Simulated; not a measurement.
## MoS₂: a failed or faulty run and its cure

System: MoS₂ (slab, 6 atoms in the cell).
Method of run A: DFT, PBE, dispersion d3bj, plane waves, PAW, PAW set soft_1, no spin polarisation.

The structure derives from an entry of the Crystallography Open Database. Some settings of this run were made unusual or wrong on purpose. Text and figures count atoms from 1; the logs count them from 0 in places.

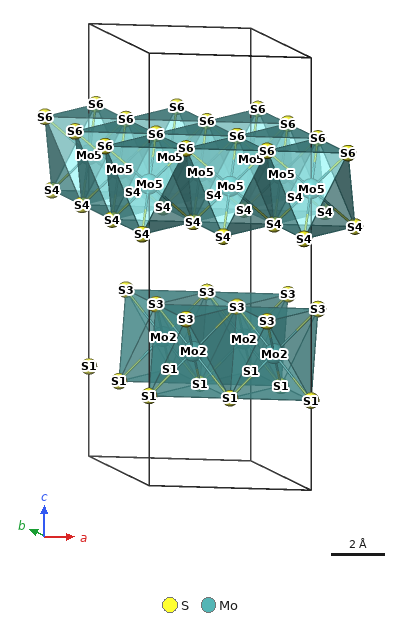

Figure 1. The structure as given in the input (polyhedral view of the 2 × 2 repeat of the cell, with the vacuum cut short, seen slightly off an axis; polyhedra are completed across the faces of the cell; atoms are numbered from 1 in the order of the input).

## The input, run A
```yaml
crystal:
  lattice:
    - [3.1346592678, 0.0, 0.0]
    - [-1.5673296339, 2.7146945582, 0.0]
    - [0.0, 0.0, 23.9375766341]
  atoms:
    - { symbol: S, position: [0.0, 0.0, 0.1879889543] }
    - { symbol: Mo, position: [0.6666666667, 0.3333333333, 0.2552219154] }
    - { symbol: S, position: [0.3333333333, 0.6666666667, 0.3224548765] }
    - { symbol: S, position: [0.6666666667, 1.3333333333, 0.4661619882] }
    - { symbol: Mo, position: [0.0, 1.0, 0.5333949493] }
    - { symbol: S, position: [0.3333333333, 0.6666666667, 0.6006279104] }
basis:
  ecutwfc: 420
kpoints:
  mp_grid: { grid: [1, 1, 1] }
hamiltonian:
  xc: pbe
  pseudopotentials: { kind: paw, paw: { folder: soft_1 } }
  dispersion: d3bj
scf:
  occupations: { method: gaussian, width: 0.1 }
  max_iter: 80
output:
  forces: true
  eigenvalues: true
efield:
  axis: 3
  dipole_correction: true
  ramp_width: 0.04
```

Launched with:
```bash
dft run input.yaml --threads 1 --pin off --max-ram 3072MiB --backend cpu --events-out ev --progress --plain --runs-dir out
```

Hardware: 1 thread of Intel Xeon @ 2.50GHz (Skylake/Cascade Lake), 32 GiB of memory available, shared host.

## Output, shortened to warnings, some set-up lines, iterations and results (run A)
```
Basis set: ecut = 420 eV, 3957 PW (Γ), exchange–correlation on 48×48×324 points (8 copies of the dense FFT grid, shifted against one another)
Symmetry: 6 space group operations
k-points: 1
Initial density: superposition of atomic densities (neutral atoms: chi_scale 0, normalization atom)
[...]
SCF iter   1: F=—  HF=-13505.706624 eV  |F-HF|=—  |Δ(HF+E_count)|=         —  Δρ=8.71e-2  dr2=1.81e1  ethr=3.10e-3  p=0.000 e·Å  D=4.11e-7 V/Å  ΔV_dip=-0.00 eV  …
SCF iter   2: F=—  HF=-13509.760730 eV  |F-HF|=—  |Δ(HF+E_count)|=    4.05e0  Δρ=1.68e-1  dr2=1.15e2  ethr=3.10e-3  p=-0.000 e·Å  D=-3.84e-4 V/Å  ΔV_dip=0.01 eV  …
SCF iter   3: F=—  HF=-13507.363953 eV  |F-HF|=—  |Δ(HF+E_count)|=    2.40e0  Δρ=8.37e-2  dr2=3.44e1  ethr=3.10e-3  p=-0.000 e·Å  D=-1.75e-4 V/Å  ΔV_dip=0.00 eV  …
SCF iter   4: F=—  HF=-13503.980743 eV  |F-HF|=—  |Δ(HF+E_count)|=    3.38e0  Δρ=5.66e-2  dr2=1.53e1  ethr=3.10e-3  p=0.000 e·Å  D=2.78e-4 V/Å  ΔV_dip=-0.01 eV  …
SCF iter   5: F=—  HF=-13504.322019 eV  |F-HF|=—  |Δ(HF+E_count)|=   3.41e-1  Δρ=4.84e-2  dr2=3.61e1  ethr=3.10e-3  p=-0.001 e·Å  D=-6.54e-4 V/Å  ΔV_dip=0.02 eV  …
[... 32 lines ...]
SCF iter  38: F=—  HF=-13502.911323 eV  |F-HF|=—  |Δ(HF+E_count)|=  7.48e-10  Δρ=5.86e-6  dr2=1.54e-7  ethr=4.29e-10  p=0.000 e·Å  D=1.83e-5 V/Å  ΔV_dip=-0.00 eV  …
SCF iter  39: F=—  HF=-13502.911323 eV  |F-HF|=—  |Δ(HF+E_count)|=   1.46e-8  Δρ=5.52e-6  dr2=1.32e-6  ethr=1.92e-10  p=0.000 e·Å  D=1.82e-5 V/Å  ΔV_dip=-0.00 eV  …
SCF iter  40: F=—  HF=-13502.911323 eV  |F-HF|=—  |Δ(HF+E_count)|=  4.75e-10  Δρ=4.04e-6  dr2=9.03e-7  ethr=2.96e-10  p=0.000 e·Å  D=1.76e-5 V/Å  ΔV_dip=-0.00 eV  …
SCF iter  41: F=-13502.911323 eV  HF=-13502.911323 eV  |F-HF|=8.97e-8  |Δ(HF+E_count)|=   4.34e-9  Δρ=1.81e-6  dr2=6.45e-8  ethr=1.92e-10  p=0.000 e·Å  D=1.84e-5 V/Å  …
SCF 1 converged in 41 iterations: F = -13502.911323 eV  dr2 = 6.45e-8
SCF converged after 41 iterations
Free energy (F): -13502.911323 eV
Harris-Foulkes:  -13502.911323 eV  (|F-HF|=8.97e-8)
Internal energy: -13502.574922 eV  (E = F + TS)
E sigma→0 (E₀):  -13502.743123 eV
Entropy (-TS):   -0.336401 eV (-56.067 meV/atom)
Fermi energy:    2.556082 eV
Dipole field:    D = -0.000242 V/Å  (p = -0.000273 e·Å, saw-weighted, corrected)
Work function:   Φ+ = 6.8648 eV   Φ− = 6.8589 eV
Levels:          The Fermi level and band energies are counted from a zero that moves with the ramp; work functions are not
--- Per-component energies (eV) ---
  E_band       = -695.727098
  E_kinetic    = 1318.665807
  E_local      = -31514.448332  (includes V_loc(G=0)·N_el)
  E_nonlocal   = 433.694505
  E_hartree    = 15102.495488
  E_xc         = -713.947169
  E_vxc        = -777.352762  (∫ρ·V_xc dr)
  E_paw        = -8859.789130  (= ΣΔE_a)
  E_vpaw       = -361.277191  (= ΣTr[D̂ρ^β])
  E_aug_tail   = 0.000091  (compensation charges beyond the density's cutoff)
  E_efield     = 0.000000  (sawtooth field / dipole correction)
  E_vefield    = 0.000000  (∫n·V_field dr)
  E_ewald      = 10732.916665
  E_disp       = -2.162849  (pairwise vdW)
  E_smearing   = -0.336401  (= −TS)
  E_closure    = -0.000000  (closes the sum)
  Σ components = -13502.911323   (vs F -13502.911323, Δ=0.00e0)
--- Forces (eV/Å), atoms counted from 1 ---
  atom   1  S      0.00000000     0.00000000     0.28253170
  atom   2  Mo    -0.00000000    -0.00000000    -0.08643062
  atom   3  S     -0.00000000     0.00000000    -0.69189249
  atom   4  S      0.00000000     0.00000000     0.68859869
  atom   5  Mo     0.00000000     0.00000000     0.09135332
  atom   6  S     -0.00000000    -0.00000000    -0.28414293
  max |Σ_I F_I| component: 1.77e-5 eV/Å
```

Q: Diagnose this run and give a change of the input that cures it.

A: This input holds a deliberate fault: one k-point for a small cell (`kpoints.mp_grid.grid`). One point cannot sample the zone of a small cell. The run converged all the same; its numbers are those of the faulty input and shouldn't be used.

A run of the same system that converges differs from this input as follows (lines with − go, lines with + come):
```diff
-  mp_grid: { grid: [1, 1, 1] }
+  mp_grid: { grid: [12, 12, 1] }
-  max_iter: 80
```

## Output, shortened to warnings, some set-up lines, iterations and results (run B)
```
Basis set: ecut = 420 eV, 3957 PW (Γ), exchange–correlation on 48×48×324 points (8 copies of the dense FFT grid, shifted against one another)
Symmetry: 6 space group operations
k-points: 19 of 144 (time reversal used)
Initial density: superposition of atomic densities (neutral atoms: chi_scale 0, normalization atom)
[...]
SCF iter   1: F=—  HF=-13529.226174 eV  |F-HF|=—  |Δ(HF+E_count)|=         —  Δρ=6.59e-2  dr2=1.50e1  ethr=3.10e-3  p=0.000 e·Å  D=4.11e-7 V/Å  ΔV_dip=-0.00 eV  …
SCF iter   2: F=—  HF=-13526.782663 eV  |F-HF|=—  |Δ(HF+E_count)|=    2.44e0  Δρ=3.53e-2  dr2=2.46e0  ethr=3.10e-3  p=-0.001 e·Å  D=-5.75e-4 V/Å  ΔV_dip=0.01 eV  …
SCF iter   3: F=—  HF=-13526.236346 eV  |F-HF|=—  |Δ(HF+E_count)|=   5.46e-1  Δρ=9.34e-3  dr2=2.36e-1  ethr=3.10e-3  p=-0.002 e·Å  D=-1.90e-3 V/Å  ΔV_dip=0.05 eV  …
SCF iter   4: F=—  HF=-13526.162516 eV  |F-HF|=—  |Δ(HF+E_count)|=   7.38e-2  Δρ=1.80e-3  dr2=7.27e-3  ethr=4.53e-4  p=-0.000 e·Å  D=-2.80e-4 V/Å  ΔV_dip=0.01 eV  …
SCF iter   5: F=—  HF=-13526.162791 eV  |F-HF|=—  |Δ(HF+E_count)|=   2.75e-4  Δρ=3.11e-4  dr2=2.22e-4  ethr=1.40e-5  p=0.000 e·Å  D=5.54e-5 V/Å  ΔV_dip=-0.00 eV  …
SCF iter   6: F=—  HF=-13526.162868 eV  |F-HF|=—  |Δ(HF+E_count)|=   7.65e-5  Δρ=7.01e-5  dr2=6.98e-6  ethr=4.27e-7  p=0.000 e·Å  D=1.32e-4 V/Å  ΔV_dip=-0.00 eV  …
SCF iter   7: F=—  HF=-13526.162806 eV  |F-HF|=—  |Δ(HF+E_count)|=   6.20e-5  Δρ=1.39e-5  dr2=3.46e-7  ethr=1.34e-8  p=0.000 e·Å  D=1.53e-4 V/Å  ΔV_dip=-0.00 eV  …
SCF iter   8: F=-13526.162806 eV  HF=-13526.162806 eV  |F-HF|=2.86e-9  |Δ(HF+E_count)|=   3.25e-7  Δρ=3.68e-6  dr2=3.92e-8  ethr=1.92e-10  p=0.000 e·Å  D=1.48e-4 V/Å  …
SCF 1 converged in 8 iterations: F = -13526.162806 eV  dr2 = 3.92e-8
SCF converged after 8 iterations
Free energy (F): -13526.162806 eV
Harris-Foulkes:  -13526.162806 eV  (|F-HF|=2.86e-9)
Internal energy: -13526.145732 eV  (E = F + TS)
E sigma→0 (E₀):  -13526.154269 eV
Entropy (-TS):   -0.017074 eV (-2.846 meV/atom)
Fermi energy:    3.420985 eV
Dipole field:    D = 0.000123 V/Å  (p = 0.000139 e·Å, saw-weighted, corrected)
Work function:   Φ+ = 5.0958 eV   Φ− = 5.0987 eV
Levels:          The Fermi level and band energies are counted from a zero that moves with the ramp; work functions are not
--- Per-component energies (eV) ---
  E_band       = -709.511772
  E_kinetic    = 1267.360650
  E_local      = -31502.895546  (includes V_loc(G=0)·N_el)
  E_nonlocal   = 434.334173
  E_hartree    = 15109.455651
  E_xc         = -707.831702
  E_vxc        = -770.044053  (∫ρ·V_xc dr)
  E_paw        = -8857.322864  (= ΣΔE_a)
  E_vpaw       = -357.181193  (= ΣTr[D̂ρ^β])
  E_aug_tail   = 0.000090  (compensation charges beyond the density's cutoff)
  E_efield     = 0.000000  (sawtooth field / dipole correction)
  E_vefield    = 0.000000  (∫n·V_field dr)
  E_ewald      = 10732.916665
  E_disp       = -2.162849  (pairwise vdW)
  E_smearing   = -0.017074  (= −TS)
  E_closure    = -0.000000  (closes the sum)
  Σ components = -13526.162806   (vs F -13526.162806, Δ=0.00e0)
--- Forces (eV/Å), atoms counted from 1 ---
  atom   1  S     -0.00000000     0.00000000     0.02218339
  atom   2  Mo     0.00000000     0.00000000     0.04750090
  atom   3  S      0.00000000    -0.00000000     0.08314733
  atom   4  S     -0.00000000     0.00000000    -0.08754746
  atom   5  Mo    -0.00000000    -0.00000000    -0.04289338
  atom   6  S      0.00000000     0.00000000    -0.02258766
  max |Σ_I F_I| component: 1.97e-4 eV/Å
```

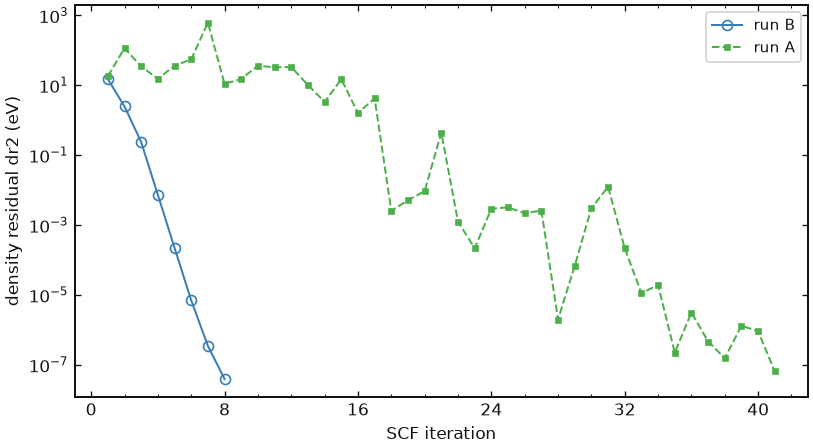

Figure 2. Convergence of the two runs: density residual dr2 against the SCF iteration. Run B takes 8 iterations in all, and run A takes 41.

## The two runs side by side

| quantity | run A | run B |
| --- | --- | --- |
| outcome | converged | converged |
| free energy per atom (eV) | −2250.4852 | −2254.3605 |
| energy per atom, smearing taken to zero (eV) | −2250.4572 | −2254.3590 |
| work function (eV) | – | 5.10 |
| largest force (eV/Å) | 0.692 | 0.088 |
| SCF iterations | 41 | 8 |
| irreducible k-points | 1 | 19 |
| plane waves at Γ | 3957 | 3957 |
| wall time (shared host) | 3.4 s | 9.9 s |

The free energy of run B is 3875.2 meV per atom lower, which comes mainly from the change of mesh; a solver setting shouldn't move a converged energy. The largest force goes from 0.692 to 0.088 eV/Å. The SCF takes 8 iterations against 41. The irreducible k-points go from 1 to 19. On the same kind of shared host run B took about 2.9 times as long.
